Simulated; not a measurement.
# AlGaN2: energy over two strains, part 2 of 4

How does the energy of AlGaN₂ (P-4m2, No. 115; 4 atoms in the cell) change over two coordinates at once? A grid of runs gives the map.

DFT PBEsol, scalar-relativistic, plane waves, PAW. Earlier steps stand in the parts before.

### Step 4. Reference run

input.yaml

```yaml
crystal:
  lattice:
    - [3.1426653957, 0.0, 0.0]
    - [0.0, 3.1426653957, 0.0]
    - [0.0, 0.0, 4.4228354446]
  atoms:
    - { symbol: Al, position: [0.5, 0.5, 0.5] }
    - { symbol: Ga, position: [0.0, 0.0, 0.0] }
    - { symbol: "N", position: [0.5, 0.0, 0.7396108492] }
    - { symbol: "N", position: [0.0, 0.5, 0.2603891508] }
basis:
  ecutwfc: 520.0
kpoints:
  mp_grid: { grid: [8, 8, 6] }
hamiltonian:
  xc: pbesol
  pseudopotentials: { kind: paw, paw: { folder: soft_1 } }
scf:
  occupations: { method: gaussian, width: 0.05 }
output:
  forces: true
  stress: true
  eigenvalues: true
```

Started as:

```
> dft run input.yaml --threads 1 --pin off --max-ram 2048MiB --backend cpu --events-out ev --progress --plain --runs-dir out
```

The log of the run, shortened:

```text
Warning: <dir> the record states the generating functional pbe (its physics header spells it `PBE`), which answers neither for hamiltonian.xc's functional nor for the pbesol family's — results may be inconsistent (PPs are generated against a specific XC)
[...]
Warning: RAYON_NUM_THREADS=1 ignored (pool sized by the plan → 1); use --threads N
[...]
Pseudopotentials: kind: paw
Pseudopotential: Al, paw, valence charge 3, recommended cutoff 420 eV (normal), <dir>
Pseudopotential: Ga, paw, valence charge 13, recommended cutoff 420 eV (normal), <dir>
[...]
  atom   2  Ga     0.00000000    -0.00000000    -0.00000000
  atom   3  N      0.00000000    -0.00000000     0.00090903
  atom   4  N      0.00000000     0.00000000    -0.00090903
[...]
--- Stress (GPa, compression-positive) ---
       -0.015030       0.000000       0.000000
        0.000000      -0.015030       0.000000
        0.000000       0.000000       0.013415
  P = ⅓ Tr σ = -0.0055 GPa (-0.055 kbar)
--- Band table (eV; the first three rows and the last of 60) ---
  k-point 0: bands = ["-7.2022", "-5.7879", "-4.7337", "-4.7337", "-4.6885", "-4.5289", "-3.3743", "2.7172", "5.9334", "5.9334", "8.0560", "8.2743", "8.2743", "11.0536", "11.7222", "15.7724", "19.4610"]
[...]
```

Wall time 5.3 s (1 thread of Arm Neoverse V2, shared host); peak memory 0.35 GiB.

### Step 5. The same system, input altered

input.yaml, as its differences from that of step 4:

```diff
@@ -19,5 +19,7 @@
   occupations: { method: gaussian, width: 0.05 }
+  mixing: { algorithm: anderson, beta: 1.5, ndim: 1, preconditioner: none }
+  max_iter: 75
 output:
   forces: true
+  eigenvalues: true
   stress: true
-  eigenvalues: true
```

Started as:

```
> dft run input.yaml --threads 1 --pin off --max-ram 2048MiB --backend cpu --events-out ev --progress --plain --runs-dir out
```

The log of the run:

```text
Error: invalid value for `scf.mixing.beta`: must be finite and in (0, 1]; got 1.5
```

It took 0.02 s on 1 thread of Arm Neoverse V2, shared host; peak memory 0.031 GiB.

### Step 6. What went wrong

The run ended at the input check. It says: «invalid value for `scf.mixing.beta`: must be finite and in (0, 1]; got 1.5»

The suspect setting: scf.mixing.beta is 1.5. The program checks this value's range before starting, and it fails the check.

Fix: delete scf.mixing.beta (the default then holds).

### Step 7. Setting up the map

The energy is mapped over two homogeneous strains (x along [1 0 0], y along [0 1 0], z along [0 0 1] of the conventional cell).

- equal engineering shear yz, xz and xy: 5 values from −11.0 to 11.0 %
- equal normal strain along x, y and z: 5 values from −3.0 to 3.0 %

Relaxed at each point: the atoms inside the fixed cell. Energies count from the relaxed crystal. Points are written as (first, second).

Below, 8 of the grid's runs; all are launched alike.

### Step 8. Point (0.0 %, 0.0 %)

input.yaml, as its differences from that of step 4:

```diff
@@ -23 +23,5 @@
   eigenvalues: true
+relax:
+  adjacent_minimum: "off"
+  f_tol: 0.01
+  max_steps: 30
```

Started as:

```
> dft run input.yaml --threads 1 --pin off --max-ram 2048MiB --backend cpu --events-out ev --progress --plain --runs-dir out
```

The log of the run, shortened:

```text
Warning: <dir> the record states the generating functional pbe (its physics header spells it `PBE`), which answers neither for hamiltonian.xc's functional nor for the pbesol family's — results may be inconsistent (PPs are generated against a specific XC)
[...]
Warning: output.stress: scf.convergence.dr2_threshold = 1e-7 eV (the SCF's general default) is looser than the 4e-10 eV advised for a printed stress (1e-10 eV for each atom of the cell: 4). What an SCF threshold leaves in a stress goes as its square root, and in the free energy as the [...]
Warning: RAYON_NUM_THREADS=1 ignored (pool sized by the plan → 1); use --threads N
[...]
[... 1 set-up line as earlier in the session ...]
[...]
        0.000000      -0.014676       0.000000
        0.000000       0.000000       0.013820
  P = ⅓ Tr σ = -0.0052 GPa (-0.052 kbar)
--- Band table (eV; the first three rows and the last of 60) ---
  k-point 0: bands = ["-7.2022", "-5.7879", "-4.7337", "-4.7337", "-4.6885", "-4.5289", "-3.3743", "2.7172", "5.9334", "5.9334", "8.0561", "8.2744", "8.2744", "11.0537", "11.7222", "15.7725", "19.4610"]
[...]
--- Relaxed structure (2 steps of the walk, 2 accepted, 0 SCFs on fresh bases) ---
  F+E_penalty+E_count = -5028.75756392 eV   max|allowed force component| = 9.519e-4 eV/Å
  atoms:
    - { symbol: Al, position: [0.49999999999999994, 0.49999999999999994, 0.5] }
    - { symbol: Ga, position: [0.0, 0.0, 0.0] }
    - { symbol: N, position: [0.49999999999999994, 0.0, 0.7396108492] }
    - { symbol: N, position: [0.0, 0.49999999999999994, 0.2603891508000001] }
```

Wall time 12 s (1 thread of Arm Neoverse V2, shared host); peak memory 0.36 GiB.

Step by step:

```csv
step,energy from step 1 (eV/cell),largest force component (eV/Å)
1,0.0000,0.0009
2,0.0000,0.0010
```

Step 1 is the start.

On the map this point reads 0 meV/atom.

### Step 9. The run at (−11.0 %, 0.0 %)

input.yaml, as its differences from that of step 8:

```diff
@@ -2,5 +2,5 @@
   lattice:
-    - [3.1426653957, 0.0, 0.0]
-    - [0.0, 3.1426653957, 0.0]
-    - [0.0, 0.0, 4.4228354446]
+    - [3.1426653957, -0.1728465968, -0.1728465968]
+    - [-0.1728465968, 3.1426653957, -0.1728465968]
+    - [-0.2432559495, -0.2432559495, 4.4228354446]
   atoms:
```

Started as:

```
> dft run input.yaml --threads 1 --pin off --max-ram 2048MiB --backend cpu --events-out ev --progress --plain --runs-dir out
```

The log of the run, shortened:

```text
Warning: <dir> the record states the generating functional pbe (its physics header spells it `PBE`), which answers neither for hamiltonian.xc's functional nor for the pbesol family's — results may be inconsistent (PPs are generated against a specific XC)
[...]
Warning: output.stress: scf.convergence.dr2_threshold = 1e-7 eV (the SCF's general default) is looser than the 4e-10 eV advised for a printed stress (1e-10 eV for each atom of the cell: 4). What an SCF threshold leaves in a stress goes as its square root, and in the free energy as the [...]
Warning: RAYON_NUM_THREADS=1 ignored (pool sized by the plan → 1); use --threads N
[...]
[... 1 set-up line as earlier in the session ...]
[...]
  P = ⅓ Tr σ = 1.5793 GPa (15.793 kbar)
--- Band table (eV; the first three rows and the last of 114) ---
  k-point 0: bands = ["-7.1064", "-5.6412", "-4.7258", "-4.6755", "-4.6511", "-4.5077", "-3.2098", "2.9319", "6.1830", "6.2036", "7.8635", "8.0557", "9.2385", "10.7317", "11.8528", "16.0866", "17.7088"]
[...]
--- Relaxed structure (5 steps of the walk, 5 accepted, 0 SCFs on fresh bases) ---
  F+E_penalty+E_count = -5028.02902622 eV   max|allowed force component| = 4.139e-4 eV/Å
  atoms:
    - { symbol: Al, position: [0.5064368393678573, 0.4935631606321427, 0.5] }
    - { symbol: Ga, position: [0.014518565376036291, -0.014518565376036291, -3.420311254505182e-19] }
    - { symbol: N, position: [0.4937143246371267, 0.014669729381020534, 0.7398050646198902] }
    - { symbol: N, position: [-0.01466972938102051, 0.5062856753628733, 0.26019493538010996] }
```

Run time: 50 s. Hardware: 1 thread of Arm Neoverse V2, shared host; peak memory 0.42 GiB.

Relaxation path:

| step | E - E(step 1) (eV/cell) | largest force component (eV/Å) |
| --- | --- | --- |
| 1 | 0.0000 | 1.1898 |
| 2 | -0.0747 | 0.8100 |
| 3 | -0.1474 | 0.0606 |
| 4 | -0.1475 | 0.0284 |
| 5 | -0.1476 | 0.0004 |

Step 1 is the start.

Energy on the map's scale: 182 meV/atom.

### Step 10. Point (11.0 %, 0.0 %)

input.yaml, as its differences from that of step 9:

```diff
@@ -2,5 +2,5 @@
   lattice:
-    - [3.1426653957, -0.1728465968, -0.1728465968]
-    - [-0.1728465968, 3.1426653957, -0.1728465968]
-    - [-0.2432559495, -0.2432559495, 4.4228354446]
+    - [3.1426653957, 0.1728465968, 0.1728465968]
+    - [0.1728465968, 3.1426653957, 0.1728465968]
+    - [0.2432559495, 0.2432559495, 4.4228354446]
   atoms:
@@ -23,2 +23,6 @@
   eigenvalues: true
+  write_density: true
+  write_potential: true
+  elf: true
+  volumetric_format: npy
 relax:
```

Started as:

```
> dft run input.yaml --threads 1 --pin off --max-ram 2048MiB --backend cpu --events-out ev --progress --plain --runs-dir out
```

The log of the run, shortened:

```text
[...]
relax step   5: F+E_penalty+E_count = -5028.19268248 eV  Δ(F+E_penalty+E_count) = -8.720e-5 eV  max|allowed force component| = 3.974e-3 eV/Å  Δτ_max = 0.0015 Å  (6 SCF iters, accepted)
SCF converged after 6 iterations
Free energy (F): -5028.192682 eV
[...]
E sigma→0 (E₀):  -5028.192682 eV
Fermi energy:    9.678446 eV
[...]
--- Forces (eV/Å), atoms counted from 1 ---
[...]
--- Relaxed structure (5 steps of the walk, 5 accepted, 0 SCFs on fresh bases) ---
  F+E_penalty+E_count = -5028.19268248 eV   max|allowed force component| = 3.974e-3 eV/Å
  atoms:
    - { symbol: Al, position: [0.48989937211544704, 0.5101006278845529, 0.5] }
    - { symbol: Ga, position: [-0.015108411833340555, 0.015108411833340555, 5.213803046744784e-19] }
    - { symbol: N, position: [0.5110152362479518, -0.014193803469941861, 0.739634899805404] }
    - { symbol: N, position: [0.014193803469941833, 0.4889847637520482, 0.26036510019459613] }
```

Wall time 55 s (1 thread of Arm Neoverse V2, shared host); peak memory 0.43 GiB.

The maps below are laid out on this run's own conventional cell (a, b, c = 4.702, 4.200, 4.436 Å).

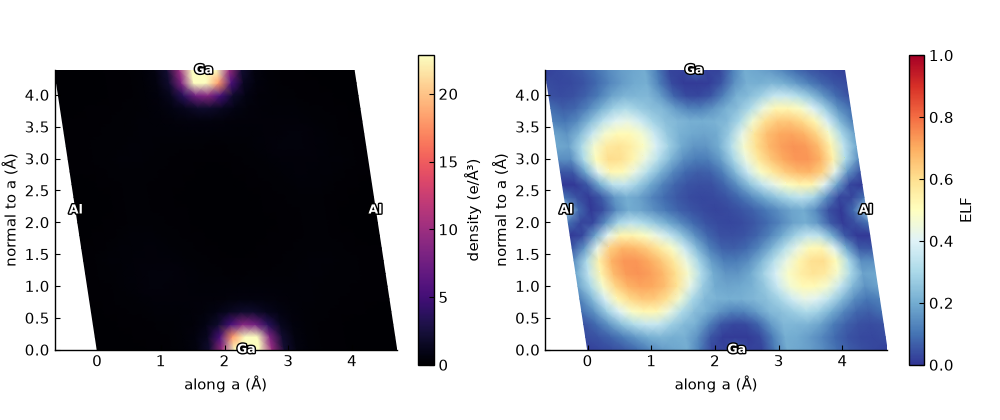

Density (left) and ELF (right) in a lattice plane of the grid's cell (edges 4.70 and 4.44 Å, at 0.485 of the third edge), which holds Al and Ga. Only atoms in the plane are labelled; the density scale stops at 22.85 e/Å³. Both are smooth fields of the valence electrons: close to the nuclei they are not physical.

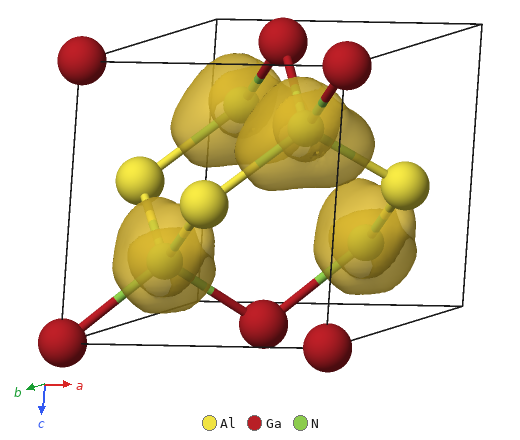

Surface of ELF = 0.77, drawn in one cell.

The highest ELF values outside the cores: 0.90 on the N–Al line, 0.8 Å from N; 0.83 on the N–Ga line, 0.7 Å from N.

Energy on the map's scale: 141 meV/atom.

(Continued in part 3 of 4.)
